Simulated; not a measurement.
# Charge state 0 of V_O in Li2O (Fm-3m)

Aim: the structure, spin and electronic states of V_O in Li2O (Fm-3m) with charge 0. The model is a cell of 81 host atoms with 1 O taken out.

Calculated with an electronic-structure code; plane-wave PAW DFT, PBEsol; relaxation and single points of a defect supercell.

## (1) The structure

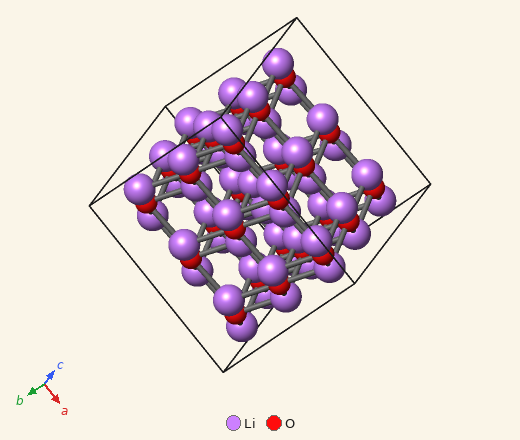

The starting structure, seen from a free direction (lithium purple, oxygen red).

The cell holds 80 atoms: 54 Li and 26 O. Cell: a = 9.712 Å, b = 9.712 Å, c = 9.712 Å, α = 60.0°, β = 60.0°, γ = 60.0°. It derives from Li2O (space group Fm-3m). Nearest the centre at fractional (0.667, 0.333, 0.667): Li62 at 1.98 Å, Li58 at 1.98 Å, Li44 at 1.98 Å, Li40 at 1.98 Å, Li31 at 1.98 Å, Li34 at 1.98 Å, Li71 at 1.98 Å, Li68 at 1.98 Å.

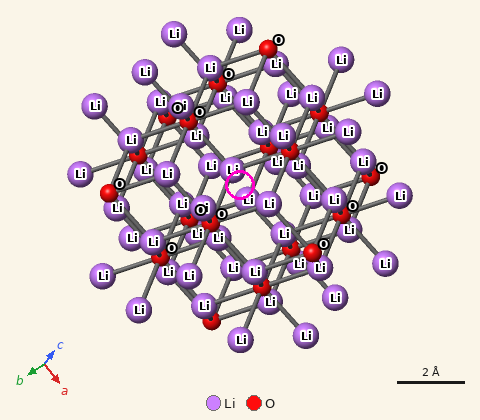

The atoms within 5 Å of the centre. A ring marks the centre wherever it is empty.

Known beforehand: the electronic dielectric constant, 2.94, and the static one, 7.44, from a response run on this crystal (DFPT, PBEsol) at that run's own cell.

The cell's shortest repeat is 9.7 Å.

## (2) Relaxing the atoms, PBEsol

Random displacements of about 0.05 Å break the site symmetry at the start, so that the relaxation can reach a distorted minimum if there is one. Forces are taken at one point at (¼, ¼, ¼).

The input, q0.relax/input.yaml:

```yaml
crystal:
  lattice:
    - [0.0, 6.86718926, 6.86718926]
    - [6.86718926, 0.0, 6.86718926]
    - [6.86718926, 6.86718926, 0.0]
  atoms:
    - { symbol: Li, position: [0.25, 0.25, 0.25] }
    - { symbol: Li, position: [0.08333333, 0.08333333, 0.08333333] }
    - { symbol: O, position: [0.0, 0.0, 0.0] }
    - { symbol: Li, position: [0.25, 0.25, 0.58333333] }
    - { symbol: Li, position: [0.08333333, 0.08333333, 0.41666667] }
    - { symbol: O, position: [0.0, 0.0, 0.33333333] }
    - { symbol: Li, position: [0.25, 0.25, 0.91666667] }
    - { symbol: Li, position: [0.08333333, 0.08333333, 0.75] }
    - { symbol: O, position: [0.0, 0.0, 0.66666667] }
    - { symbol: Li, position: [0.25, 0.58333333, 0.25] }
    - { symbol: Li, position: [0.08333333, 0.41666667, 0.08333333] }
    - { symbol: O, position: [0.0, 0.33333333, 0.0] }
    - { symbol: Li, position: [0.25, 0.58333333, 0.58333333] }
    - { symbol: Li, position: [0.08333333, 0.41666667, 0.41666667] }
    - { symbol: O, position: [0.0, 0.33333333, 0.33333333] }
    - { symbol: Li, position: [0.25, 0.58333333, 0.91666667] }
    - { symbol: Li, position: [0.08333333, 0.41666667, 0.75] }
    - { symbol: O, position: [0.0, 0.33333333, 0.66666667] }
    - { symbol: Li, position: [0.25, 0.91666667, 0.25] }
    - { symbol: Li, position: [0.08333333, 0.75, 0.08333333] }
    - { symbol: O, position: [0.0, 0.66666667, 0.0] }
    - { symbol: Li, position: [0.25, 0.91666667, 0.58333333] }
    - { symbol: Li, position: [0.08333333, 0.75, 0.41666667] }
    - { symbol: O, position: [0.0, 0.66666667, 0.33333333] }
    - { symbol: Li, position: [0.25, 0.91666667, 0.91666667] }
    - { symbol: Li, position: [0.08333333, 0.75, 0.75] }
    - { symbol: O, position: [0.0, 0.66666667, 0.66666667] }
    - { symbol: Li, position: [0.58333333, 0.25, 0.25] }
    - { symbol: Li, position: [0.41666667, 0.08333333, 0.08333333] }
    - { symbol: O, position: [0.33333333, 0.0, 0.0] }
    - { symbol: Li, position: [0.58333333, 0.25, 0.58333333] }
    - { symbol: Li, position: [0.41666667, 0.08333333, 0.41666667] }
    - { symbol: O, position: [0.33333333, 0.0, 0.33333333] }
    - { symbol: Li, position: [0.58333333, 0.25, 0.91666667] }
    - { symbol: Li, position: [0.41666667, 0.08333333, 0.75] }
    - { symbol: O, position: [0.33333333, 0.0, 0.66666667] }
    - { symbol: Li, position: [0.58333333, 0.58333333, 0.25] }
    - { symbol: Li, position: [0.41666667, 0.41666667, 0.08333333] }
    - { symbol: O, position: [0.33333333, 0.33333333, 0.0] }
    - { symbol: Li, position: [0.58333333, 0.58333333, 0.58333333] }
    - { symbol: Li, position: [0.41666667, 0.41666667, 0.41666667] }
    - { symbol: O, position: [0.33333333, 0.33333333, 0.33333333] }
    - { symbol: Li, position: [0.58333333, 0.58333333, 0.91666667] }
    - { symbol: Li, position: [0.41666667, 0.41666667, 0.75] }
    - { symbol: O, position: [0.33333333, 0.33333333, 0.66666667] }
    - { symbol: Li, position: [0.58333333, 0.91666667, 0.25] }
    - { symbol: Li, position: [0.41666667, 0.75, 0.08333333] }
    - { symbol: O, position: [0.33333333, 0.66666667, 0.0] }
    - { symbol: Li, position: [0.58333333, 0.91666667, 0.58333333] }
    - { symbol: Li, position: [0.41666667, 0.75, 0.41666667] }
    - { symbol: O, position: [0.33333333, 0.66666667, 0.33333333] }
    - { symbol: Li, position: [0.58333333, 0.91666667, 0.91666667] }
    - { symbol: Li, position: [0.41666667, 0.75, 0.75] }
    - { symbol: O, position: [0.33333333, 0.66666667, 0.66666667] }
    - { symbol: Li, position: [0.91666667, 0.25, 0.25] }
    - { symbol: Li, position: [0.75, 0.08333333, 0.08333333] }
    - { symbol: O, position: [0.66666667, 0.0, 0.0] }
    - { symbol: Li, position: [0.91666667, 0.25, 0.58333333] }
    - { symbol: Li, position: [0.75, 0.08333333, 0.41666667] }
    - { symbol: O, position: [0.66666667, 0.0, 0.33333333] }
    - { symbol: Li, position: [0.91666667, 0.25, 0.91666667] }
    - { symbol: Li, position: [0.75, 0.08333333, 0.75] }
    - { symbol: O, position: [0.66666667, 0.0, 0.66666667] }
    - { symbol: Li, position: [0.91666667, 0.58333333, 0.25] }
    - { symbol: Li, position: [0.75, 0.41666667, 0.08333333] }
    - { symbol: O, position: [0.66666667, 0.33333333, 0.0] }
    - { symbol: Li, position: [0.91666667, 0.58333333, 0.58333333] }
    - { symbol: Li, position: [0.75, 0.41666667, 0.41666667] }
    - { symbol: O, position: [0.66666667, 0.33333333, 0.33333333] }
    - { symbol: Li, position: [0.91666667, 0.58333333, 0.91666667] }
    - { symbol: Li, position: [0.75, 0.41666667, 0.75] }
    - { symbol: Li, position: [0.91666667, 0.91666667, 0.25] }
    - { symbol: Li, position: [0.75, 0.75, 0.08333333] }
    - { symbol: O, position: [0.66666667, 0.66666667, 0.0] }
    - { symbol: Li, position: [0.91666667, 0.91666667, 0.58333333] }
    - { symbol: Li, position: [0.75, 0.75, 0.41666667] }
    - { symbol: O, position: [0.66666667, 0.66666667, 0.33333333] }
    - { symbol: Li, position: [0.91666667, 0.91666667, 0.91666667] }
    - { symbol: Li, position: [0.75, 0.75, 0.75] }
    - { symbol: O, position: [0.66666667, 0.66666667, 0.66666667] }
  host:
    repeats: [3, 3, 3]
    atoms:
      - { symbol: Li, position: [0.75, 0.75, 0.75] }
      - { symbol: Li, position: [0.25, 0.25, 0.25] }
      - { symbol: O, position: [0.0, 0.0, 0.0] }
basis:
  ecutwfc: 420
  xc_grid: 2
hamiltonian:
  xc: pbesol
  pseudopotentials: { kind: paw, paw: { folder: soft_1 }, xc_functional: pbe }
kpoints:
  mp_grid: { grid: [1, 1, 1], shift: [0.25, 0.25, 0.25] }
scf:
  occupations: { method: fixed }
  max_iter: 100
output:
  forces: true
  charged_corrections:
    epsilon: 2.94
    static_epsilon: 7.44
    defect_position: [0.666667, 0.333333, 0.666667]
relax:
  f_tol: 0.02
  max_steps: 80
  random_displacement: { amplitude: 0.05, seed: 5458 }
checkpoint:
  write: "../q0.relax.run"
  compress: false
  write_wavefunctions: true
  write_every: 100000
```

Command:

```console
$ dft run input.yaml --threads 4 --pin off --max-ram 7536MiB --backend cpu --events-out ev --progress --plain --runs-dir out
```

Numbers of over 12 decimals in the logs are rounded to 6 here.

The log of the run:

```text
[... repeated set-up lines and file paths are left out, and long positions are rounded to six places ...]
Engine: dft, aarch64-unknown-linux-gnu
Pseudopotentials: kind: paw
Pseudopotential: Li, paw, valence charge 3, recommended cutoff 420 eV (normal), soft_1/Li.paw
Pseudopotential: O, paw, valence charge 6, recommended cutoff 420 eV (normal), soft_1/O.paw
Functional definition: PBEsol
  exchange = pbesol_x
  correlation = pbesol_c
Crystal: 80 atoms, lattice volume = 647.690 Å³
Basis set: ecut = 420 eV, 12627 PW (Γ), exchange–correlation on 144×144×144 points (8 copies of the dense FFT grid, shifted against one another)
Bands: 239, of which v1, the nominal top of the filled ones, is band 159 counted from 1 (158 counted from 0)
Symmetry: 1 space group operations
k-points: 1
Non-local potential: Li, projectors of the file, l = 0: 3, l = 1: 2, l = 2: 1
Non-local potential: O, projectors of the file, l = 0: 2, l = 1: 2, l = 2: 1
PAW form: soft (Blöchl's): semilocal exchange-correlation on the pseudo side does not see the compensation charge
PAW frozen core: O, regenerated for the run's functional, and the local potential with it (the file was generated under x = pbe(κ = 0.804, μ = 0.219515), c = pbe(β = 0.066725))
PAW one-centre angular grid: Li, 110 points (default); XC on 64 Gauss nodes
PAW one-centre angular grid: O, 110 points (default); XC on 64 Gauss nodes
Initial density: superposition of atomic densities (chi_scale 0.1, normalization cell, long waves kept (reshape's long-wave potential 0.40 eV rms))
Initial wavefunctions: pseudopotential atomic-orbital guess
Functional: x = pbesol(κ = 0.804, μ = 0.123457), c = pbesol(β = 0.046)
SCF iter   1: F=—  HF=-25620.195318 eV  |F-HF|=—  |Δ(HF+E_count)|=         —  Δρ=5.06e-2  dr2=1.17e1  ethr=3.10e-3  ⟨swp⟩=4.0  Hψ=732  notcnv=0  defer=74
preconditioner: auto → Resta (q_TF=auto, 2.423 Å⁻¹)  ε∞=2.9  [insulator: Δε(μ)=3.604 eV  Ē_g=15.300 eV  n_scr=168 (ndim 8)  ℏωp=21.1 eV  f_vac=0.000  ε∞_Penn≈2.9]
SCF iter   2: F=—  HF=-25620.220543 eV  |F-HF|=—  |Δ(HF+E_count)|=   2.52e-2  Δρ=2.78e-2  dr2=4.37e0  ethr=3.10e-3  ⟨swp⟩=2.0  Hψ=253  notcnv=0  defer=74
SCF iter   3: F=—  HF=-25621.233911 eV  |F-HF|=—  |Δ(HF+E_count)|=    1.01e0  Δρ=1.92e-2  dr2=1.60e0  ethr=1.37e-3  ⟨swp⟩=2.0  Hψ=338  notcnv=0  defer=74
SCF iter   4: F=—  HF=-25620.873570 eV  |F-HF|=—  |Δ(HF+E_count)|=   3.60e-1  Δρ=2.21e-3  dr2=2.91e-2  ethr=5.04e-4  ⟨swp⟩=2.0  Hψ=258  notcnv=0  defer=77
SCF iter   5: F=—  HF=-25620.901098 eV  |F-HF|=—  |Δ(HF+E_count)|=   2.75e-2  Δρ=1.68e-3  dr2=1.41e-2  ethr=9.15e-6  ⟨swp⟩=2.0  Hψ=354  notcnv=0  defer=78
SCF iter   6: F=—  HF=-25620.898452 eV  |F-HF|=—  |Δ(HF+E_count)|=   2.65e-3  Δρ=2.98e-4  dr2=3.11e-4  ethr=4.44e-6  ⟨swp⟩=2.0  Hψ=272  notcnv=0  defer=78
SCF iter   7: F=—  HF=-25620.899285 eV  |F-HF|=—  |Δ(HF+E_count)|=   8.33e-4  Δρ=7.31e-5  dr2=2.55e-5  ethr=9.78e-8  ⟨swp⟩=2.0  Hψ=244  notcnv=0  defer=74
SCF iter   8: F=—  HF=-25620.899313 eV  |F-HF|=—  |Δ(HF+E_count)|=   2.74e-5  Δρ=5.29e-5  dr2=1.38e-5  ethr=3.14e-9  ⟨swp⟩=3.0  Hψ=507  notcnv=0
SCF iter   9: F=-25620.899310 eV  HF=-25620.899310 eV  |F-HF|=8.12e-8  |Δ(HF+E_count)|=   2.55e-6  Δρ=7.50e-6  dr2=2.42e-7  ethr=3.14e-9  ⟨swp⟩=3.0  Hψ=505  notcnv=0
SCF 1 converged in 9 iterations: F = -25620.899310 eV  dr2 = 2.42e-7
  greatest PAW one-centre occupation: 1.000 electrons in one spin orbital (limit 2), on the Li atom at site 37 (counted from 0), in its partial waves of l = 0
relax step   1: F+E_penalty+E_count = -25620.89931020 eV  Δ(F+E_penalty+E_count) = +0.000e0 eV  max|allowed force component| = 6.503e-1 eV/Å  Δτ_max = 0.0000 Å  (9 SCF iters, dr2 threshold 1.00e-5 eV, accepted)
[... the SCF cycles and remarks between the steps are left out from here to the last step ...]
relax step   2: F+E_penalty+E_count = -25621.44638445 eV  Δ(F+E_penalty+E_count) = -5.471e-1 eV  max|allowed force component| = 3.687e-1 eV/Å  Δτ_max = 0.0787 Å  (6 SCF iters, dr2 threshold 2.64e-5 eV, accepted)
relax step   3: F+E_penalty+E_count = -25621.70524853 eV  Δ(F+E_penalty+E_count) = -2.589e-1 eV  max|allowed force component| = 2.193e-2 eV/Å  Δτ_max = 0.0487 Å  (6 SCF iters, dr2 threshold 8.50e-6 eV, accepted)
SCF iter   1: F=—  HF=-25621.705218 eV  |F-HF|=—  |Δ(HF+E_count)|=         —  Δρ=4.23e-4  dr2=6.67e-4  ethr=4.17e-6  ⟨swp⟩=4.0  Hψ=442  notcnv=0  defer=76
SCF iter   2: F=—  HF=-25621.705386 eV  |F-HF|=—  |Δ(HF+E_count)|=   1.68e-4  Δρ=2.24e-4  dr2=1.78e-4  ethr=2.10e-7  ⟨swp⟩=1.0  Hψ=247  notcnv=0  defer=74
SCF iter   3: F=—  HF=-25621.705470 eV  |F-HF|=—  |Δ(HF+E_count)|=   8.37e-5  Δρ=9.32e-5  dr2=4.44e-5  ethr=5.60e-8  ⟨swp⟩=2.0  Hψ=246  notcnv=0  defer=74
SCF iter   4: F=—  HF=-25621.705722 eV  |F-HF|=—  |Δ(HF+E_count)|=   2.52e-4  Δρ=1.31e-5  dr2=1.09e-6  ethr=1.40e-8  ⟨swp⟩=2.0  Hψ=270  notcnv=0  defer=74
SCF iter   5: F=-25621.705722 eV  HF=-25621.705722 eV  |F-HF|=2.07e-10  |Δ(HF+E_count)|=   9.96e-8  Δρ=3.20e-6  dr2=5.19e-8  ethr=3.14e-11  ⟨swp⟩=2.0  Hψ=646  notcnv=0
SCF 4 converged in 5 iterations: F = -25621.705722 eV  dr2 = 5.19e-8
relax step   4: F+E_penalty+E_count = -25621.70572176 eV  Δ(F+E_penalty+E_count) = -4.732e-4 eV  max|allowed force component| = 8.987e-3 eV/Å  Δτ_max = 0.0092 Å  (5 SCF iters, accepted)
NSCF: frozen V_eff on 1 k-points
the band table was solved once a step of the walk had ended and its energy, with any forces and stress, was formed, with the checks that follow a solve (1155 applications of the Hamiltonian). They found nothing against the state; [...]
SCF converged after 5 iterations
Free energy (F): -25621.705722 eV
Harris-Foulkes:  -25621.705722 eV  (|F-HF|=2.07e-10)
Internal energy: -25621.705722 eV  (E = F + TS)
E sigma→0 (E₀):  -25621.705722 eV
Fermi energy:    5.516917 eV
--- Per-component energies (eV) ---
  E_band       = -4626.274264
  E_kinetic    = 5360.483764
  E_local      = -15600.517106  (includes V_loc(G=0)·N_el)
  E_nonlocal   = 336.085540
  E_hartree    = 5176.634247
  E_xc         = -2371.412791
  E_vxc        = -3053.339079  (∫ρ·V_xc dr)
  E_paw        = -5307.790209  (= ΣΔE_a)
  E_vpaw       = -2022.290692  (= ΣTr[D̂ρ^β])
  E_aug_tail   = 0.036550  (compensation charges beyond the density's cutoff)
  E_ewald      = -13216.143204
  E_core_change = 0.917486  (= ΣΔE_core)
  E_smearing   = -0.000000  (= −TS)
  E_closure    = 0.000000  (closes the sum)
  Σ components = -25621.705722   (vs F -25621.705722, Δ=0.00e0)
--- Forces (eV/Å), atoms counted from 1 ---
  atom   1  Li     0.00259694     0.00725423    -0.00028359
  atom   2  Li    -0.00080242    -0.00869053     0.00051718
  [... 28 atoms left out ...]
  atom  31  Li     0.00063737     0.00592640    -0.00447349
  [... 2 atoms left out ...]
  atom  34  Li     0.00052803     0.00699678    -0.00403513
  [... 5 atoms left out ...]
  atom  40  Li    -0.00029299     0.00718163    -0.00500220
  [... 3 atoms left out ...]
  atom  44  Li    -0.00015487    -0.00525125     0.00363504
  [... 13 atoms left out ...]
  atom  58  Li     0.00054824     0.00644794    -0.00187590
  [... 3 atoms left out ...]
  atom  62  Li    -0.00007287    -0.00614267     0.00325013
  [... 3 atoms left out ...]
  atom  66  O     -0.00061249    -0.00049795     0.00006442
  [... 1 atom left out ...]
  atom  68  Li     0.00017065    -0.00605042     0.00182394
  [... 2 atoms left out ...]
  atom  71  Li     0.00051164    -0.00388251     0.00150048
  [... 8 atoms left out ...]
  atom  80  O      0.00036267     0.00054481     0.00124079
  max |Σ_I F_I| component: 2.55e-5 eV/Å
--- Band table (eV) ---
  k-point 0: bands = ["-39.4139", "-39.3598", "-39.3380", "-39.3378", [... 231 left out ...] "15.9084", "16.0480", "16.1053", "16.1067"]
--- Relaxed structure (4 steps of the walk, 4 accepted, 0 SCFs on fresh bases) ---
  F+E_penalty+E_count = -25621.70572176 eV   max|allowed force component| = 8.987e-3 eV/Å
  atoms:
    - { symbol: Li, position: [0.249807, 0.249570, 0.251162] }
    - { symbol: Li, position: [0.083428, 0.082562, 0.084805] }
    [... 28 atoms left out ...]
    - { symbol: Li, position: [0.579748, 0.246647, 0.581005] }
    [... 2 atoms left out ...]
    - { symbol: Li, position: [0.579478, 0.246492, 0.928334] }
    [... 5 atoms left out ...]
    - { symbol: Li, position: [0.579372, 0.594260, 0.580722] }
    [... 3 atoms left out ...]
    - { symbol: Li, position: [0.405663, 0.420062, 0.754759] }
    [... 13 atoms left out ...]
    - { symbol: Li, position: [0.927062, 0.246357, 0.580816] }
    [... 3 atoms left out ...]
    - { symbol: Li, position: [0.753342, 0.072235, 0.754849] }
    [... 3 atoms left out ...]
    - { symbol: O, position: [0.666364, 0.333230, 0.002944] }
    [... 1 atom left out ...]
    - { symbol: Li, position: [0.753325, 0.420052, 0.407133] }
    [... 2 atoms left out ...]
    - { symbol: Li, position: [0.753079, 0.419867, 0.754443] }
    [... 8 atoms left out ...]
    - { symbol: O, position: [0.666354, 0.668427, 0.667763] }
```

Wall time 30 s (4 threads of Arm Neoverse V1, shared host); peak memory 1.2 GiB.

Relaxation path:

```tsv
step	energy less that of the first step (eV)	largest force component (eV/Å)
1	0.0000	0.6503
2	-0.5471	0.3687
3	-0.8059	0.0219
4	-0.8064	0.0090
```

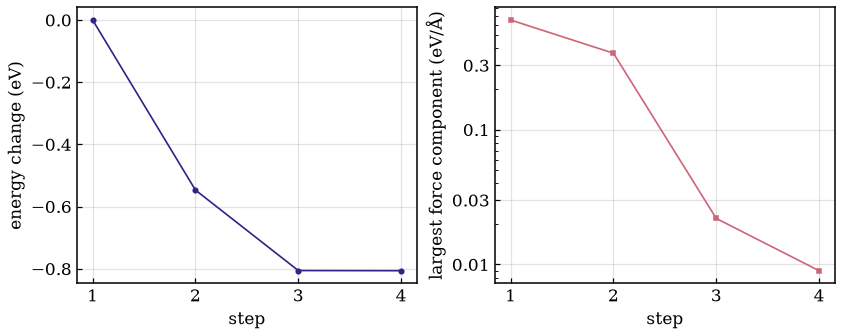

Energy and largest force along the relaxation.

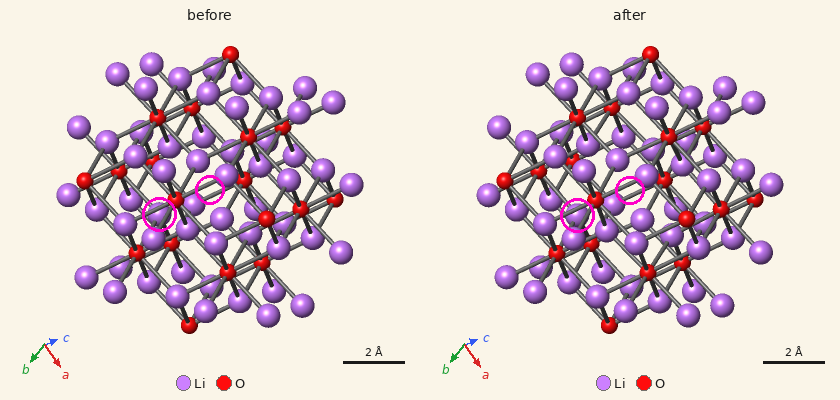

Before and after: the atoms that start within 5 Å of the centre. Li40, which moves most, is ringed if it is among them. A ring with no atom in it marks the empty centre.

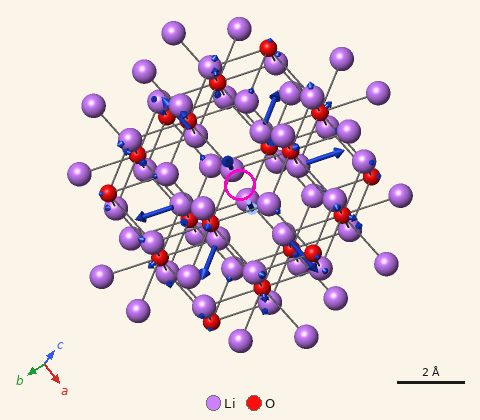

Displacements in the relaxation from the typed sites near the centre, exaggerated, the mean shift taken out; the longest in the cell stands for 0.09 Å. A ring marks the centre wherever it is empty.

The atoms that moved most (Å, from the sites as typed, ahead of the random displacement, the mean shift of all atoms taken out):

```tsv
atom	dx	dy	dz	length
Li40	0.050	-0.051	0.051	0.088
Li62	-0.050	0.051	-0.051	0.087
Li44	0.049	-0.049	-0.050	0.085
Li58	-0.049	0.048	0.049	0.085
Li68	-0.049	-0.048	0.049	0.084
Li34	0.049	0.048	-0.048	0.084
Li31	-0.046	-0.046	-0.045	0.079
Li71	0.046	0.046	0.046	0.079
```

The largest force component ends at 0.0090 eV/Å, within the tolerance of 0.02 eV/Å. The energy fell by 0.81 eV, counted from the randomly displaced start.

The atoms nearest to the centre after the run:

```tsv
atom	distance (Å)
Li31	2.056
Li68	2.058
Li58	2.065
Li71	2.067
Li40	2.069
Li44	2.070
Li62	2.070
Li34	2.075
```

(Part 1 of 2 ends here.)

[Logs are printed without paths, hosts, clocks, repeated set-up lines and the standing remarks that a program may print on its own settings, such as how far it seeks lower states.]

[Hosts, paths, dates, database ids (printed as entryN), source tags and the programs' standing remarks are cut or masked in the printed files.]

[A defect's name tells the site on which it was built; relaxed atoms can leave that site.]

[For some hosts the program warned that the k-mesh of the response run may be too coarse for force constants and the static dielectric constant; such warnings are not shown here.]
